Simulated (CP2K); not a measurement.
**HNO (nitroxyl) at PM3**

What is the vertical electron affinity of HNO (nitroxyl) at PM3? 

The calculation is run with CP2K 2026.2.

**Experimental background.**

NIST CCCBDB quotes, for the gas: dipole moment 1.67 D.

The runs below are set against these values where they give the same quantity.

### 1 The system as given

The species is HNO (3 atoms), meant as a singlet with charge 0. As SMILES, `N=O`. Geometry: relaxed at PBE0-D4/def2-TZVP.

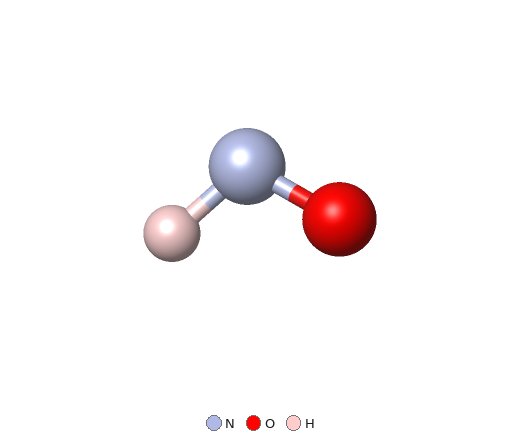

Viewed from a chosen angle; nitrogen light blue, oxygen red, hydrogen pink.

### 2 A single-point energy at PM3

run.inp

```
&GLOBAL
   PROJECT_NAME run
   RUN_TYPE ENERGY
   PRINT_LEVEL MEDIUM
&END GLOBAL

&FORCE_EVAL
   METHOD Quickstep
   &DFT
      CHARGE 0
      MULTIPLICITY 1
      &QS
         METHOD PM3
         EPS_DEFAULT 1.0E-10
         &SE
            &COULOMB
               CUTOFF [angstrom] 50
               RC_RANGE [angstrom] 0
            &END COULOMB
            &EXCHANGE
               CUTOFF [angstrom] 50
               RC_RANGE [angstrom] 0
            &END EXCHANGE
         &END SE
      &END QS
      &POISSON
         PERIODIC NONE
         POISSON_SOLVER ANALYTIC
      &END POISSON
      &SCF
         SCF_GUESS ATOMIC
         EPS_SCF 1.0E-06
         MAX_SCF 100
         ADDED_MOS 8
         &DIAGONALIZATION
            ALGORITHM STANDARD
         &END DIAGONALIZATION
         &MIXING
            METHOD DIRECT_P_MIXING
            ALPHA 0.4
         &END MIXING
      &END SCF
      &PRINT
         &MOMENTS
            PERIODIC F
            REFERENCE COM
            MAX_MOMENT 1
         &END MOMENTS
         &MO ON
            ENERGIES T
            OCCUPATION_NUMBERS T
            NDIGITS 6
            &EACH
               QS_SCF 0
            &END EACH
            ADD_LAST NUMERIC
         &END MO
         &HIRSHFELD OFF
         &END HIRSHFELD
      &END PRINT
   &END DFT
   &SUBSYS
      &CELL
         ABC [angstrom] 9.2 9.1 8.8
         PERIODIC NONE
      &END CELL
      &COORD
         N      4.174450     5.019180     4.224265
         O      5.213450     5.103590     4.797925
         H      3.986550     3.996410     4.002075
      &END COORD
   &END SUBSYS
&END FORCE_EVAL
```

Launch:

```console
$ OMP_NUM_THREADS=1 cp2k.psmp -i run.inp > run.out 2>&1
```

What it wrote:

```text
CP2K| version string:                                       CP2K version 2026.2
[...]
 GLOBAL| Method name                                                        CP2K
[...]
 GLOBAL| Run type                                                         ENERGY
[...]
 *** WARNING in qs_environment.F:2210 :: More added MOs requested than     ***
 *** available. The full set of unoccupied MOs will be used. Use           ***
 *** 'ADDED_MOS -1' to always use all available MOs and to get rid of this ***
[...]
                             - Atoms:                                          3
[...]
                             - Spherical basis functions:                      9
[...]
 Number of electrons:                                                         12
[...]
     1 P_Mix/Diag. 0.40E+00    0.0     0.91503346       -14.6918423491 -1.47E+01
[...]
    15 DIIS/Diag.  0.32E-06    0.0     0.00000044       -17.2371109658 -1.34E-10
  *** SCF run converged in    15 steps ***
  Core-core repulsion energy [eV]:                            381.11043004242896
  Core Hamiltonian energy [eV]:                              -759.14129086267246
  Two-electron integral energy [eV]:                         -182.02956449735649
  Electronic energy [eV]:                                    -850.15607311135068
  Total energy [eV]:                                         -469.04564306892172
  Atomic reference energy [eV]:                               469.77152525065202
  Heat of formation [kcal/mol]:                                16.73924209836118
[...]
 SE_DIPOLE| Moment [Debye]          0.76864089       1.24187895       0.56304521
 SE_DIPOLE| Derivative [a.u.]       0.00000000       0.00000000       0.00000000
 ENERGY| Total FORCE_EVAL ( QS ) energy [hartree]            -17.237110965817717
[...]
```

It took 0.22 s on 1 thread of Arm Neoverse V2, shared host.

### 3 The doublet anion, same level

mol.inp

```
&GLOBAL
  PROJECT_NAME mol
  RUN_TYPE ENERGY
  PRINT_LEVEL MEDIUM
&END GLOBAL

&FORCE_EVAL
  METHOD QS
  &DFT
    CHARGE -1
    MULTIPLICITY 2
    UKS T
    &QS
      METHOD PM3
      EPS_DEFAULT 1.0E-10
      &SE
        &COULOMB
          CUTOFF [angstrom] 50
          RC_RANGE [angstrom] 0
        &END COULOMB
        &EXCHANGE
          CUTOFF [angstrom] 50
          RC_RANGE [angstrom] 0
        &END EXCHANGE
      &END SE
    &END QS
    ! no periodic images
    &POISSON
      PERIODIC NONE
      POISSON_SOLVER ANALYTIC
    &END POISSON
    ! SCF settings
    &SCF
      SCF_GUESS ATOMIC
      EPS_SCF 1.0E-06
      MAX_SCF 100
      ADDED_MOS 8
      &DIAGONALIZATION
        ALGORITHM STANDARD
      &END DIAGONALIZATION
      &MIXING
        METHOD DIRECT_P_MIXING
        ALPHA 0.4
      &END MIXING
    &END SCF
    &PRINT
      &MOMENTS
        PERIODIC F
        REFERENCE COM
        MAX_MOMENT 1
      &END MOMENTS
      &MO ON
        ENERGIES T
        OCCUPATION_NUMBERS T
        NDIGITS 6
        &EACH
          QS_SCF 0
        &END EACH
        ADD_LAST NUMERIC
      &END MO
      &HIRSHFELD OFF
      &END HIRSHFELD
    &END PRINT
  &END DFT
  &SUBSYS
    ! vacuum box
    &CELL
      ABC 9.2 9.1 8.8
      PERIODIC NONE
    &END CELL
    &COORD
      N      4.174450     5.019180     4.224265
      O      5.213450     5.103590     4.797925
      H      3.986550     3.996410     4.002075
    &END COORD
  &END SUBSYS
&END FORCE_EVAL
```

Launch:

```console
$ OMP_NUM_THREADS=1 cp2k.psmp mol.inp > mol.out
```

What it wrote:

```text
CP2K| version string:                                       CP2K version 2026.2
[...]
 GLOBAL| Method name                                                        CP2K
[...]
 GLOBAL| Run type                                                         ENERGY
[...]
 *** WARNING in qs_environment.F:2191 :: More ADDED_MOs requested for beta ***
 *** spin than available.                                                  ***
 *** WARNING in qs_environment.F:2210 :: More added MOs requested than     ***
 *** available. The full set of unoccupied MOs will be used. Use           ***
 *** 'ADDED_MOS -1' to always use all available MOs and to get rid of this ***
[...]
                             - Atoms:                                          3
[...]
                             - Spherical basis functions:                      9
[...]
 Number of electrons:                                                          7
[...]
     1 P_Mix/Diag. 0.40E+00    0.0     0.45436007       -14.9445728530 -1.49E+01
[...]
    17 DIIS/Diag.  0.19E-06    0.0     0.00000049       -17.2494953064 -2.88E-13
  *** SCF run converged in    17 steps ***
  Core-core repulsion energy [eV]:                            381.11043004242896
  Core Hamiltonian energy [eV]:                              -807.08264039631604
  Two-electron integral energy [eV]:                          -86.82085551925000
  Electronic energy [eV]:                                    -850.49306815594116
  Total energy [eV]:                                         -469.38263811351214
  Atomic reference energy [eV]:                               469.77152525065202
  Heat of formation [kcal/mol]:                                 8.96795113775316
[...]
 SE_DIPOLE| Moment [Debye]         -0.18643159       0.65907969      -0.02366989
 SE_DIPOLE| Derivative [a.u.]       0.00000000       0.00000000       0.00000000
 ENERGY| Total FORCE_EVAL ( QS ) energy [hartree]            -17.249495306370438
[...]
```

It took 0.24 s on 1 thread of Arm Neoverse V2, shared host.

### 4 What came out

At PM3:

```
                                         quantity          value
                        singlet HNO: total energy   -17.23711 Eh
                       singlet HNO: dipole moment         1.57 D
                         singlet HNO: HOMO energy      -10.09 eV
                         singlet HNO: LUMO energy       -0.15 eV
                       singlet HNO: HOMO–LUMO gap        9.95 eV
                   singlet HNO: heat of formation  16.7 kcal/mol
                      doublet anion: total energy   -17.24950 Eh
doublet anion: HOMO energy (highest over α and β)       -0.53 eV
 doublet anion: LUMO energy (lowest over α and β)        9.98 eV
                 doublet anion: heat of formation   9.0 kcal/mol
vertical electron affinity (to the doublet anion)       0.337 eV
```

**Reading.** At fixed nuclei the extra electron is bound by 0.34 eV (32.5 kJ/mol). A minimal valence basis can't be trusted even for the sign of an electron affinity. Experiment gives 1.67 D for the dipole moment (NIST CCCBDB), so the computed value is 0.10 D (6 %) too low.
